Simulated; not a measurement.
# Collinear magnetic orders of CrB2, part 2 of 2

Wanted: the moments of CrB2 and the energy of each order that was tried.

Plane-wave spin-polarised DFT; first run at PBE; each input names its own settings.

So far, largest site moment (μB): step 2 (start 1: ferro +) 1.15; step 3 (start 2: antiferro q=(0,1/2,0) +−) 1.25.

### 4. Run 3 (antiferro q=(0,1/2,1/2) +−)

Level of this step: PBE; plane-wave spin-polarised DFT, collinear, default PAW files, self-consistent single point.

A self-consistent run from these starting moments shows which magnetic state they lead to.

The cell is doubled to 6 atoms to hold this order.

This run holds the same structure in another cell (c 3.070 → 4.272 Å, α 90.0 → 45.9°, β 90.0 → 110.3°).

input.yaml

```yaml
crystal:
  lattice:
    - [2.97, 0.0, 0.0]
    - [-2.97, 5.1441908984, 0.0]
    - [-1.485, 2.5720954492, 3.07]
  atoms:
    - { symbol: Cr, position: [0.0, 0.0, 0.0], spin: 2.5 }
    - { symbol: Cr, position: [0.0, 0.5, 0.0], spin: -2.5 }
    - { symbol: B, position: [0.3333333333, 0.0833333333, 0.5] }
    - { symbol: B, position: [0.3333333333, 0.5833333333, 0.5] }
    - { symbol: B, position: [0.6666666667, 0.9166666666, 0.5] }
    - { symbol: B, position: [0.6666666667, 0.4166666666, 0.5] }
magnetization:
  spin_polarized: true
kpoints:
  mp_grid: { grid: [14, 14, 14] }
hamiltonian:
  xc: pbe
scf:
  occupations: { method: fermi_dirac, width: 0.05 }
  lower_state_search: "off"
checkpoint:
  write: ground.run
  compress: false
  write_wavefunctions: false
  write_every: 100000
```

Started as:

```bash
$ dft run input.yaml --threads 2 --pin off --max-ram 5120MiB --backend cpu --events-out ev --progress --plain --runs-dir out
```

Numbers of over 12 decimals in the logs are rounded to 6 here.

Log:

```text
[...]
Crystal: 6 atoms, lattice volume = 46.904 Å³
Basis set: ecut = 420 eV, 907 PW (Γ)
Bands: 29, of which v1, the nominal top of the filled ones, is band 20 counted from 1 (19 counted from 0)
Symmetry: 8 space group operations
[...]
k-points: 428 of 2744
[...]
Starting moments: Σ|m| = 5 μB on 2 of 6 sites
[...]
Per-site moments (μB) at R_I (Å): [(1.362129, 0.949335), (-1.362129, 0.949335), (5.202141362418223e-17, 0.707326), (-3.8453692814622124e-17, 0.707326), (5.745815067394257e-17, 0.707326), (-5.788235536183935e-17, 0.707326)]
Free energy (F): -7381.179407 eV
[...]
Internal energy: -7381.150518 eV  (E = F + TS)
E sigma→0 (E₀):  -7381.164963 eV
Entropy (-TS):   -0.028889 eV (-4.815 meV/atom)
Fermi energy:    16.598639 eV
[...]
[key lines of the parts left out:]
SCF converged after 14 iterations
Magnetization: 0.0000 μB (20.0000 up, 20.0000 down)
```

Elapsed: 23 s, on 2 threads of Arm Neoverse V2, shared host; peak memory 0.86 GiB; 44 s of CPU time.

Site moment by atom:

```csv
atom,site moment (μB)
Cr1,1.36
Cr2,-1.36
B3,0.00
B4,0.00
B5,0.00
B6,0.00
```

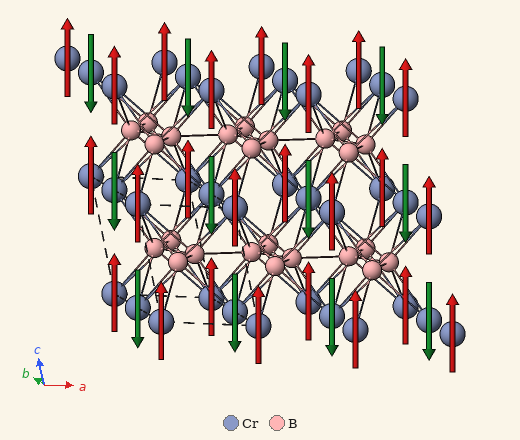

Site moment as arrows, the longest 1.36 μB. Up and down stand for the sign. Arrows give size and sign along the axis of quantisation, drawn up and down the page. The two directions have two colours. Bonds to atoms that aren't drawn are left out. 3×1×2 cells are drawn. Some periodic images of atoms are drawn too.

The run ends antiferromagnetic, with moments up to 1.36 μB, 2.67 meV an atom above the first run in free energy.

### 5. Start 4: antiferro q=(0,0,1/2) +−

The density is converged from the given moments; the state reached depends on that start.

The cell is doubled to 6 atoms to hold this order.

This run holds the same structure in another cell (b 5.940 → 2.970 Å, c 4.272 → 6.140 Å, α 45.9 → 90.0°, β 110.3 → 90.0°).

input.yaml, the sections that differ from step 4:

```yaml
crystal:
  lattice:
    - [2.97, 0.0, 0.0]
    - [-1.485, 2.5720954492, 0.0]
    - [0.0, 0.0, 6.14]
  atoms:
    - { symbol: Cr, position: [0.0, 0.0, 0.0], spin: 2.5 }
    - { symbol: Cr, position: [0.0, 0.0, 0.5], spin: -2.5 }
    - { symbol: B, position: [0.3333333333, 0.6666666667, 0.25] }
    - { symbol: B, position: [0.3333333333, 0.6666666667, 0.75] }
    - { symbol: B, position: [0.6666666667, 0.3333333333, 0.25] }
    - { symbol: B, position: [0.6666666667, 0.3333333333, 0.75] }
kpoints:
  mp_grid: { grid: [14, 14, 6] }
# magnetization, hamiltonian, scf, checkpoint: as in step 4
```

Log:

```text
[...]
Crystal: 6 atoms, lattice volume = 46.904 Å³
Basis set: ecut = 420 eV, 909 PW (Γ)
Bands: 29, of which v1, the nominal top of the filled ones, is band 20 counted from 1 (19 counted from 0)
Symmetry: 24 space group operations
[...]
k-points: 96 of 1176
[...]
Starting moments: Σ|m| = 5 μB on 2 of 6 sites
[...]
Per-site moments (μB) at R_I (Å): [(1.363568, 0.949335), (-1.363757, 0.949335), (4.212017772427691e-6, 0.707326), (4.21201777245046e-6, 0.707326), (4.212017772434202e-6, 0.707326), (4.2120177724537566e-6, 0.707326)]
Free energy (F): -7381.139148 eV
[...]
Internal energy: -7381.087676 eV  (E = F + TS)
E sigma→0 (E₀):  -7381.113412 eV
Entropy (-TS):   -0.051472 eV (-8.579 meV/atom)
Fermi energy:    16.469145 eV
[...]
[key lines of the parts left out:]
SCF converged after 23 iterations
Magnetization: -0.0002 μB (19.9999 up, 20.0001 down)
```

It took 14 s on 2 threads; peak memory 0.45 GiB.

The run ends antiferromagnetic, with moments up to 1.36 μB, 9.38 meV an atom above the first run in free energy.

### 6. Ranking

Lowest of the starts tried; no proof of the ground state. Ranking, by row:

```csv
typed order,final state,order kept,energy over the lowest (meV an atom),energy (meV a magnetic atom),largest moment (μB),net moment (μB a cell),atoms
"antiferro q=(0,1/2,0) +-",antiferromagnetic,yes,0,0,1.247,0,6
ferro +,ferromagnetic,yes,14.58,43.75,1.15,1.217,3
"antiferro q=(0,1/2,1/2) +-",antiferromagnetic,yes,17.26,51.77,1.362,0,6
"antiferro q=(0,0,1/2) +-",antiferromagnetic,yes,23.97,71.9,1.364,0,6
```

### 7. Against a Heisenberg model

Couplings from a run on the lowest state (constrained moments), the nearest shells, then any above a tenth of the largest J:

```csv
pair,distance (Å),mean J (meV),range within the shell (meV)
Cr–Cr,2.97,0.815,6.9
Cr–Cr,3.07,7.23,0
Cr–Cr,4.27,-2.76,2.5
Cr–Cr,5.14,-1.65,1.7
Cr–Cr,5.94,-0.610,2.0
Cr–Cr,5.99,0.961,0.17
Cr–Cr,6.14,0.280,0
Cr–Cr,6.69,0.0515,0.18
```

With E = −Σ J e·e over ordered pairs, summed pair by pair out to 10.29 Å, the orders cost (meV a magnetic atom):

```csv
typed order,self-consistent,from the couplings
"antiferro q=(0,1/2,0) +-",0.0,0.0
ferro +,43.7,44.1
"antiferro q=(0,1/2,1/2) +-",51.8,19.2
"antiferro q=(0,0,1/2) +-",71.9,39.2
```

### 8. Outcome

```json
{"lowest state found": "antiferromagnetic (typed antiferro q=(0,1/2,0) +−)", "largest site moment in that state": "1.25 μB", "net moment a cell in that state": "0 μB", "next state": "ferromagnetic, 43.7 meV a magnetic atom higher"}
```

Of the runs that finished, the antiferromagnetic state from the start «antiferro q=(0,1/2,0) +−» lies lowest, with moments up to 1.25 μB, 44 meV a magnetic atom below the next, a ferromagnetic state. A coupling run on the lowest state with moments reads a negative rotation (-16 meV a cell at q = (0.29, -0.29, 0.00) of its cell, a point of a coarse mesh), so another order, collinear or not, may lie lower; for orders in the ranking the self-consistent energies outweigh this reading. The couplings rank the orders otherwise than the self-consistent runs; why was not tested.

To bear in mind: The k meshes of the cells are not all equivalent, which blurs small differences. Only free energies at a smearing of 0.05 eV are compared; with states at the Fermi level the differences shift at zero width. Only 4 distinct end states were reached, which is no proof of the ground state: further patterns and wavevectors are not in the ranking. The cell is a database entry; whether it is the phase that this substance takes at low temperature was not checked, so the results belong to this structure alone. The program's own search for lower states was off in the run that this rests on.

[Logs and program files are shortened in this print: banners, set-up blocks, solver, clock and traceback lines can be left out without a mark of their own.]

[Logs are printed without paths, hosts, clocks, repeated set-up lines and the standing remarks that a program may print on its own settings, such as how far it seeks lower states.]

[Hosts, paths, dates, database ids (printed as entryN), source tags and the programs' standing remarks are cut or masked in the printed files.]

[Where a cell is said to come from a database of computed structures, the database is the Materials Project.]
